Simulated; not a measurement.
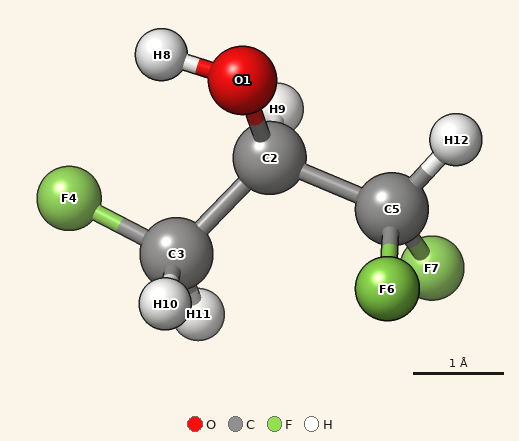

Fig. 1: The starting structure (ball-and-stick view, seen at a tilt; atoms are numbered from 1 in the order of the input). Bond lengths as drawn: C–C 1.51 to 1.52 Å, C–F 1.35 to 1.39 Å, C–H 1.09 to 1.10 Å, C–O 1.40 Å and H–O 0.96 Å.

Molecular dynamics of C$_{3}$H$_{5}$F$_{3}$O

The run: molecular dynamics of C$_{3}$H$_{5}$F$_{3}$O, SMILES OC(CF)C(F)F. Method and program: UKS revPBE-d3bj/def2-SVP.

The geometry comes from this level: PBE0-D4/def2-TZVP. Figures and captions count atoms from 1; the log counts them from 0 in places.

**The program's output**
```
Functional definition: revPBE
  name "revPBE"
  cite "Zhang & Yang, Phys. Rev. Lett. 80, 890 (1998) doi:10.1103/PhysRevLett.80.890"
  cite "Perdew, Burke & Ernzerhof, Phys. Rev. Lett. 77, 3865 (1996) doi:10.1103/PhysRevLett.77.3865"
  parameter kappa = 1.245
  parameter beta = 0.06672455060314922
  exchange = pbe_x(kappa = kappa, mu = beta*pi^2/3)
  correlation = pbe_c(beta = beta)
1351 factors; their error is unknown
mean field evaluation 1: about -13369.5822 eV, gradient 3.8e1 eV
mean field evaluation 2: about -13363.8224 eV, gradient 5.4e1 eV
mean field evaluation 4: about -13375.1943 eV, gradient 2.8e0 eV
mean field evaluation 8: about -13375.2181 eV, gradient 7.8e-2 eV
mean field evaluation 16: about -13375.1330 eV, gradient 1.9e-4 eV
mean field -13375.13301758 eV, -491.5270724055 hartree, gradient 1.8e-5 eV, S^2 0.000000; 0 other end points of the search recorded, 0 dependent functions left out
the calculation of the forces begins
reference -13375.13305020 eV, -491.5270736040 hartree; 29, 29 occupied and 94, 94 virtual orbitals, 1351 factors
md step     0: t =     0.00 fs  T =   300.0 K  F+E_penalty+E_count = -13375.70987242 eV  E_kin = 0.387780 eV  conserved = -13375.32209243 eV  (31 SCF iters)
these checks for a lower state are left out or cut short: starts, cluster_reference, orbital_swaps, neighbouring_geometries, increment
1351 factors; their error is unknown
mean field -13375.08179054 eV, -491.5251898462 hartree, gradient 1.6e-5 eV, S^2 0.000000; 0 other end points of the search recorded, 0 dependent functions left out
[... from here on the field's lines of each further geometry are left out, up to the last ...]
md step     1: t =     1.00 fs  T =   263.2 K  F+E_penalty+E_count = -13375.65953081 eV  E_kin = 0.340185 eV  conserved = -13375.31934694 eV  (31 SCF iters, 3 dispersion substeps)
md step     2: t =     2.00 fs  T =   227.2 K  F+E_penalty+E_count = -13375.61148178 eV  E_kin = 0.293695 eV  conserved = -13375.31779586 eV  (31 SCF iters, 3 dispersion substeps)
md step     3: t =     3.00 fs  T =   207.8 K  F+E_penalty+E_count = -13375.58810995 eV  E_kin = 0.268647 eV  conserved = -13375.31949338 eV  (31 SCF iters, 3 dispersion substeps)
md step     4: t =     4.00 fs  T =   190.0 K  F+E_penalty+E_count = -13375.56653189 eV  E_kin = 0.245619 eV  conserved = -13375.32097793 eV  (32 SCF iters, 3 dispersion substeps)
md step     5: t =     5.00 fs  T =   158.3 K  F+E_penalty+E_count = -13375.52441522 eV  E_kin = 0.204668 eV  conserved = -13375.31985972 eV  (32 SCF iters, 3 dispersion substeps)
md step     6: t =     6.00 fs  T =   122.8 K  F+E_penalty+E_count = -13375.47611198 eV  E_kin = 0.158686 eV  conserved = -13375.31759341 eV  (32 SCF iters, 3 dispersion substeps)
md step     7: t =     7.00 fs  T =   107.7 K  F+E_penalty+E_count = -13375.45517874 eV  E_kin = 0.139233 eV  conserved = -13375.31617493 eV  (32 SCF iters, 3 dispersion substeps)
md step     8: t =     8.00 fs  T =   128.6 K  F+E_penalty+E_count = -13375.48289660 eV  E_kin = 0.166176 eV  conserved = -13375.31703454 eV  (32 SCF iters, 3 dispersion substeps)
md step     9: t =     9.00 fs  T =   174.7 K  F+E_penalty+E_count = -13375.54547676 eV  E_kin = 0.225867 eV  conserved = -13375.32005339 eV  (32 SCF iters, 3 dispersion substeps)
md step    10: t =    10.00 fs  T =   213.4 K  F+E_penalty+E_count = -13375.59769905 eV  E_kin = 0.275847 eV  conserved = -13375.32248364 eV  (32 SCF iters, 3 dispersion substeps)
md step    11: t =    11.00 fs  T =   219.3 K  F+E_penalty+E_count = -13375.60430574 eV  E_kin = 0.283529 eV  conserved = -13375.32163326 eV  (32 SCF iters, 3 dispersion substeps)
md step    12: t =    12.00 fs  T =   202.3 K  F+E_penalty+E_count = -13375.57890231 eV  E_kin = 0.261505 eV  conserved = -13375.31848951 eV  (31 SCF iters, 3 dispersion substeps)
md step    13: t =    13.00 fs  T =   193.8 K  F+E_penalty+E_count = -13375.56686788 eV  E_kin = 0.250554 eV  conserved = -13375.31764281 eV  (31 SCF iters, 3 dispersion substeps)
md step    14: t =    14.00 fs  T =   202.2 K  F+E_penalty+E_count = -13375.58012308 eV  E_kin = 0.261321 eV  conserved = -13375.32038735 eV  (31 SCF iters, 3 dispersion substeps)
md step    15: t =    15.00 fs  T =   201.3 K  F+E_penalty+E_count = -13375.58034613 eV  E_kin = 0.260194 eV  conserved = -13375.32201587 eV  (31 SCF iters, 3 dispersion substeps)
md step    16: t =    16.00 fs  T =   174.2 K  F+E_penalty+E_count = -13375.54314958 eV  E_kin = 0.225193 eV  conserved = -13375.32009518 eV  (31 SCF iters, 3 dispersion substeps)
md step    17: t =    17.00 fs  T =   138.8 K  F+E_penalty+E_count = -13375.49448456 eV  E_kin = 0.179434 eV  conserved = -13375.31743591 eV  (32 SCF iters, 3 dispersion substeps)
md step    18: t =    18.00 fs  T =   122.9 K  F+E_penalty+E_count = -13375.47314396 eV  E_kin = 0.158910 eV  conserved = -13375.31684380 eV  (33 SCF iters, 3 dispersion substeps)
md step    19: t =    19.00 fs  T =   134.5 K  F+E_penalty+E_count = -13375.48906293 eV  E_kin = 0.173874 eV  conserved = -13375.31803996 eV  (31 SCF iters, 3 dispersion substeps)
the calculation of the forces begins
reference -13374.95324559 eV, -491.5204659065 hartree; 29, 29 occupied and 94, 94 virtual orbitals, 1351 factors
1351 factors; their error is unknown
mean field evaluation 192: about -13374.9532 eV, gradient 9.1e-4 eV
mean field -13374.95321255 eV, -491.5204646925 hartree, gradient 2.4e-5 eV, S^2 0.000000; 1 other end points of the search recorded, 0 dependent functions left out
the calculation of the forces begins
reference -13374.95324559 eV, -491.5204659065 hartree; 29, 29 occupied and 94, 94 virtual orbitals, 1351 factors
md step    20: t =    20.00 fs  T =   160.7 K  F+E_penalty+E_count = -13375.52428769 eV  E_kin = 0.207674 eV  conserved = -13375.31976319 eV  (31 SCF iters, 3 dispersion substeps)
```

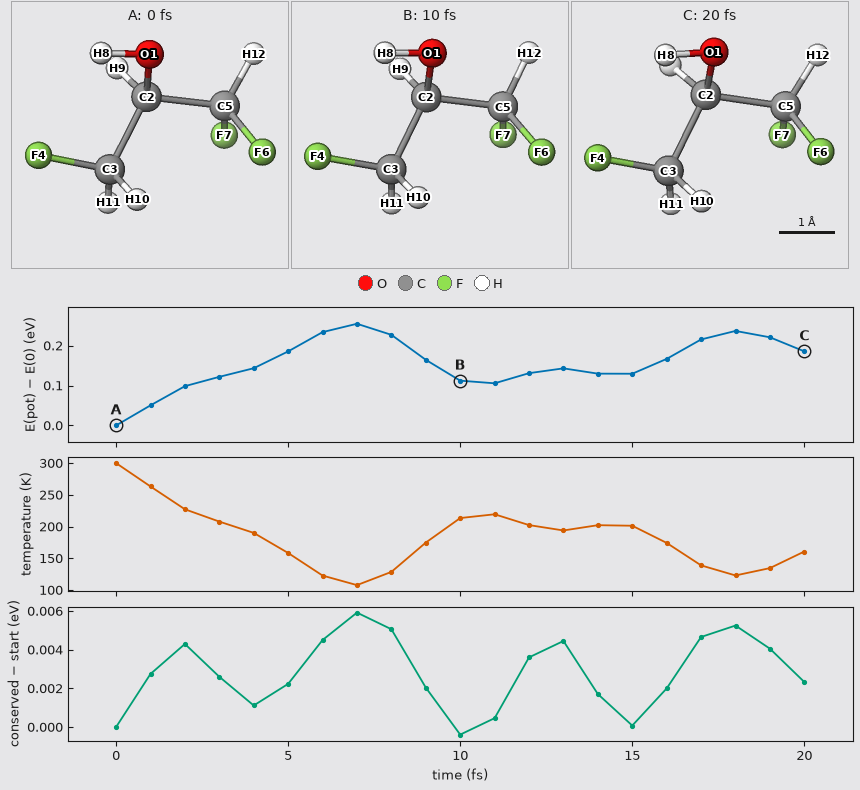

Fig. 2: Frames of the molecular dynamics (ball-and-stick, seen at a tilt) above the curves, on which the letters mark them. The trajectory kept here has 21 frames over 20 fs. The temperature starts at 300 K, ranges from 108 to 300 K and averages 179 K over the second half. The potential energy ends 0.186 eV above its first value. The conserved quantity stays within 0.0063 eV. After an unweighted best fit of the last frame on the first, the root-mean-square displacement is 0.08 Å, and H9 has moved furthest (0.14 Å).

```
Total energy: -13375.52432073 eV, -491.5414525308 hartree
Atom 0 at    -1.410227     0.657612     0.571144 Å, force    -0.566467    -0.963626    -0.150338 eV/Å
Atom 1 at    -0.361529     0.216342    -0.273000 Å, force     0.450567    -0.159262    -0.135644 eV/Å
Atom 2 at     0.047683    -1.282608    -0.035699 Å, force     1.256037     1.516252    -0.821673 eV/Å
Atom 3 at    -1.008996    -2.066735    -0.415898 Å, force    -0.417806    -0.558467     0.141738 eV/Å
Atom 4 at     0.826417     1.149744     0.092353 Å, force    -1.089816    -0.399191     0.005134 eV/Å
Atom 5 at     1.233335     0.836245     1.389520 Å, force     0.607292    -0.178405    -0.844880 eV/Å
Atom 6 at     1.804079     0.976809    -0.863059 Å, force     0.177524     0.222668     0.848101 eV/Å
Atom 7 at    -2.078984    -0.065382     0.500648 Å, force     0.125203     0.492557     0.187922 eV/Å
Atom 8 at    -0.664195     0.298908    -1.376965 Å, force     0.519608     0.160568     0.738756 eV/Å
Atom 9 at     0.351243    -1.398911     1.020486 Å, force    -0.379408    -0.320285     0.240848 eV/Å
Atom 10 at     0.978716    -1.502058    -0.664883 Å, force    -0.863151     0.051173     0.346625 eV/Å
Atom 11 at     0.491077     2.204393     0.188390 Å, force     0.180416     0.136018    -0.556590 eV/Å
Dipole moment:    -0.122129    -0.027759    -0.129344 e Å
```

**Trajectory as extended XYZ (Å, eV, eV/Å), 8 of the 21 frames kept, from step=0 to step=20**
```
12
Properties=species:S:1:pos:R:3:forces:R:3 step=0 time_fs=0.0 energy=-13375.70987 temperature=300.0
O    -1.4331    0.5708    0.5406   -0.0216   0.6409   0.4937
C    -0.3365    0.1968   -0.2504   -0.0735   0.0655   0.2137
C     0.0436   -1.2498   -0.0333   -0.2230  -0.1225  -0.1910
F    -1.0429   -2.0279   -0.4079   -0.5167  -0.3537  -0.1479
C     0.7963    1.1403    0.0997   -0.0083  -0.0458  -0.0731
F     1.2996    0.8659    1.3264    0.2221  -0.1575   0.8104
F     1.8037    0.9828   -0.7966    0.5818  -0.0750  -0.6254
H    -2.1249   -0.0851    0.4110   -0.4040  -0.5073  -0.1495
H    -0.5493    0.3467   -1.3191   -0.0405   0.0231  -0.6103
H     0.2488   -1.4451    1.0208    0.2016  -0.0065   0.5919
H     0.9011   -1.5350   -0.6466    0.5582  -0.0950  -0.2871
H     0.4706    2.1843    0.0894   -0.2763   0.6338  -0.0254
12
Properties=species:S:1:pos:R:3:forces:R:3 step=3 time_fs=3.0 energy=-13375.58811 temperature=207.8
O    -1.4256    0.5863    0.5450   -0.8274  -0.2486   0.2671
C    -0.3271    0.1885   -0.2488   -0.7737   0.5398   0.3120
C     0.0595   -1.2246   -0.0391   -1.5302  -1.5142   0.7996
F    -1.0408   -2.0356   -0.4080   -0.1737   0.0504  -0.2462
C     0.7819    1.1181    0.1009    1.0168   1.0443  -0.1093
F     1.2880    0.8601    1.3396    0.0785   0.0303   0.2817
F     1.8033    0.9847   -0.8115    0.3118  -0.3326  -0.1767
H    -2.1613   -0.0700    0.4543    0.7176   0.2753  -0.1471
H    -0.5045    0.3857   -1.3096   -0.2602  -0.1402  -0.8237
H     0.1956   -1.4630    1.0343    0.4993   0.3118   0.0301
H     0.8845   -1.5279   -0.6516    1.2274  -0.2210  -0.5509
H     0.4718    2.1770    0.0251   -0.2860   0.2047   0.3635
12
Properties=species:S:1:pos:R:3:forces:R:3 step=6 time_fs=6.0 energy=-13375.47611 temperature=122.8
O    -1.4218    0.6010    0.5508   -0.0436   0.1043   0.1044
C    -0.3232    0.1842   -0.2459   -1.4001   1.1340  -1.1511
C     0.0660   -1.2106   -0.0404   -0.1309  -3.0577  -0.0060
F    -1.0395   -2.0431   -0.4092    0.2324   0.3357  -0.1869
C     0.7745    1.1034    0.1013    1.4666   2.2042  -0.2060
F     1.2768    0.8545    1.3542    0.0040   0.1634  -0.2316
F     1.8043    0.9852   -0.8271    0.0314  -0.3941   0.3019
H    -2.1493   -0.0417    0.4840    0.1423  -0.2649  -0.2415
H    -0.4799    0.4110   -1.3585   -0.1768  -0.4875   0.6590
H     0.1838   -1.4557    1.0514    0.5410   0.3994  -0.4932
H     0.9537   -1.5331   -0.6909   -0.6597   0.4544   0.8340
H     0.4500    2.1853   -0.0088   -0.0065  -0.5912   0.6170
12
Properties=species:S:1:pos:R:3:forces:R:3 step=9 time_fs=9.0 energy=-13375.54548 temperature=174.7
O    -1.4183    0.6162    0.5572    0.3660   0.2185  -0.0899
C    -0.3288    0.1876   -0.2502   -0.9302   0.7961  -0.9137
C     0.0705   -1.2172   -0.0414   -0.3351  -2.1786  -0.4540
F    -1.0372   -2.0492   -0.4112    0.5306   0.3535  -0.0419
C     0.7774    1.1035    0.1004    1.4039   1.3231  -0.1320
F     1.2656    0.8495    1.3677    0.0556   0.2122  -0.5932
F     1.8055    0.9839   -0.8414   -0.1534  -0.2591   0.6498
H    -2.1250   -0.0353    0.4939   -0.3240  -0.5350  -0.1958
H    -0.4722    0.3977   -1.3620   -0.3083  -0.3547   0.5659
H     0.2175   -1.4170    1.0342    0.3912   0.0487   0.1069
H     0.9795   -1.5056   -0.6700   -0.7388   0.2588   0.6124
H     0.4260    2.1533    0.0079    0.0425   0.1165   0.4855
12
Properties=species:S:1:pos:R:3:forces:R:3 step=11 time_fs=11.0 energy=-13375.60431 temperature=219.3
O    -1.4150    0.6270    0.5613   -0.4752  -0.6337  -0.2573
C    -0.3366    0.1932   -0.2570   -0.1947   0.2001   0.2249
C     0.0724   -1.2308   -0.0437   -1.4276  -0.7154   0.1690
F    -1.0344   -2.0524   -0.4127    0.6310   0.2265   0.0600
C     0.7850    1.1094    0.0991    1.0511   0.2963  -0.0494
F     1.2583    0.8468    1.3754    0.1606   0.1843  -0.7434
F     1.8060    0.9823   -0.8494   -0.2109  -0.0991   0.8036
H    -2.1224   -0.0555    0.4908    0.3573   0.2586  -0.0406
H    -0.4810    0.3710   -1.3365   -0.4671  -0.0364  -0.4247
H     0.2594   -1.3866    1.0234    0.1546  -0.1948   0.4388
H     0.9618   -1.4736   -0.6253    0.3919  -0.2927  -0.4397
H     0.4120    2.1325    0.0432    0.0289   0.8063   0.2587
12
Properties=species:S:1:pos:R:3:forces:R:3 step=14 time_fs=14.0 energy=-13375.58012 temperature=202.2
O    -1.4122    0.6402    0.5662   -0.4923  -0.8036  -0.3497
C    -0.3488    0.2025   -0.2650    0.5957  -0.2691   0.8495
C     0.0662   -1.2545   -0.0451   -1.1654   0.7880   1.0038
F    -1.0278   -2.0564   -0.4146    0.5619  -0.0673   0.1812
C     0.8019    1.1200    0.0970   -0.1510   0.3118  -0.0330
F     1.2480    0.8433    1.3840    0.3820   0.0486  -0.8525
F     1.8059    0.9798   -0.8583   -0.1763   0.1333   0.9525
H    -2.0938   -0.0656    0.4847    0.1386   0.3404   0.1113
H    -0.5278    0.3309   -1.3349   -0.3849   0.2205  -0.7448
H     0.3287   -1.3564    1.0333   -0.3883  -0.3864  -0.0678
H     0.9709   -1.4500   -0.5976    0.6413  -0.5617  -0.9315
H     0.3966    2.1539    0.1118    0.4386   0.2456  -0.1191
12
Properties=species:S:1:pos:R:3:forces:R:3 step=17 time_fs=17.0 energy=-13375.49448 temperature=138.8
O    -1.4117    0.6496    0.5693    0.3402  -0.0787  -0.2342
C    -0.3572    0.2102   -0.2681    0.5666  -0.2068  -0.3844
C     0.0530   -1.2730   -0.0404    1.3110   1.2630  -0.0188
F    -1.0188   -2.0607   -0.4157    0.1614  -0.3763   0.2253
C     0.8179    1.1331    0.0946   -1.1161   0.6060   0.0184
F     1.2394    0.8400    1.3887    0.5650  -0.1054  -0.8654
F     1.8050    0.9777   -0.8629   -0.0230   0.2578   0.9779
H    -2.0599   -0.0542    0.4870   -0.8070  -0.4443   0.1230
H    -0.6039    0.3076   -1.3834    0.2102   0.1657   0.7706
H     0.3666   -1.3587    1.0394   -0.6620  -0.4547  -0.3675
H     1.0191   -1.4699   -0.6378   -1.2130  -0.1182   0.2436
H     0.4176    2.1961    0.1700    0.6668  -0.5080  -0.4886
12
Properties=species:S:1:pos:R:3:forces:R:3 step=20 time_fs=20.0 energy=-13375.52429 temperature=160.7
O    -1.4102    0.6576    0.5711   -0.5665  -0.9636  -0.1503
C    -0.3615    0.2163   -0.2730    0.4506  -0.1593  -0.1356
C     0.0477   -1.2826   -0.0357    1.2560   1.5163  -0.8217
F    -1.0090   -2.0667   -0.4159   -0.4178  -0.5585   0.1417
C     0.8264    1.1497    0.0924   -1.0898  -0.3992   0.0051
F     1.2333    0.8362    1.3895    0.6073  -0.1784  -0.8449
F     1.8041    0.9768   -0.8631    0.1775   0.2227   0.8481
H    -2.0790   -0.0654    0.5006    0.1252   0.4926   0.1879
H    -0.6642    0.2989   -1.3770    0.5196   0.1606   0.7388
H     0.3512   -1.3989    1.0205   -0.3794  -0.3203   0.2408
H     0.9787   -1.5021   -0.6649   -0.8632   0.0512   0.3466
H     0.4911    2.2044    0.1884    0.1804   0.1360  -0.5566
```

This output came from the following input.

**The input**
```yaml
crystal:
  periodic: [false, false, false]
  atoms:
    - {symbol: O, position_ang: [-1.433136, 0.570845, 0.540590]}
    - {symbol: C, position_ang: [-0.336476, 0.196785, -0.250388]}
    - {symbol: C, position_ang: [0.043624, -1.249847, -0.033325]}
    - {symbol: F, position_ang: [-1.042888, -2.027897, -0.407941]}
    - {symbol: C, position_ang: [0.796317, 1.140345, 0.099665]}
    - {symbol: F, position_ang: [1.299593, 0.865850, 1.326388]}
    - {symbol: F, position_ang: [1.803740, 0.982803, -0.796623]}
    - {symbol: H, position_ang: [-2.124880, -0.085051, 0.410980]}
    - {symbol: H, position_ang: [-0.549330, 0.346688, -1.319138]}
    - {symbol: H, position_ang: [0.248816, -1.445121, 1.020830]}
    - {symbol: H, position_ang: [0.901083, -1.534993, -0.646586]}
    - {symbol: H, position_ang: [0.470639, 2.184292, 0.089448]}
basis:
  gaussian: {orbitals: def2-SVP}
magnetization: {spin_polarized: true, initial_magnetization: 0}
hamiltonian: {xc: {name: revPBE}, dispersion: d3bj}
md: {timestep: 1 fs, n_steps: 20, ensemble: nvt_nose_hoover, temperature: 300, initial_velocities: maxwell_boltzmann, seed: 775}
```

Run as:
```bash
dft run in.yaml --threads 4 --pin off --events-out ev --progress --plain --max-ram 11315MiB
```

**Results in brief**

```csv
quantity,value
outcome,finished
mean temperature over the second half,179 K
trajectory,"20 steps, 20 fs"
ensemble,nvt_nose_hoover
temperature in the input,300 K
time step,1 fs
potential energy (last step),−13375.5243 eV
mean-field energy (last step),−13374.9532 eV
dispersion energy (last step),−0.5711 eV
SCF solution under orbital rotations (last step),stable
largest force (length of the vector) (last step),2.133 eV/Å
dipole moment (last step),0.86 D
hardware,"4 threads of Intel Xeon, 15 GiB of memory available, shared host"
wall time,23 s (CPU time 84 s)
peak memory,0.51 GiB
```

**Notes**

So short a trajectory is not equilibrated. The temperature stays far from the 300 K of the thermostat over the second half: the run isn't equilibrated.
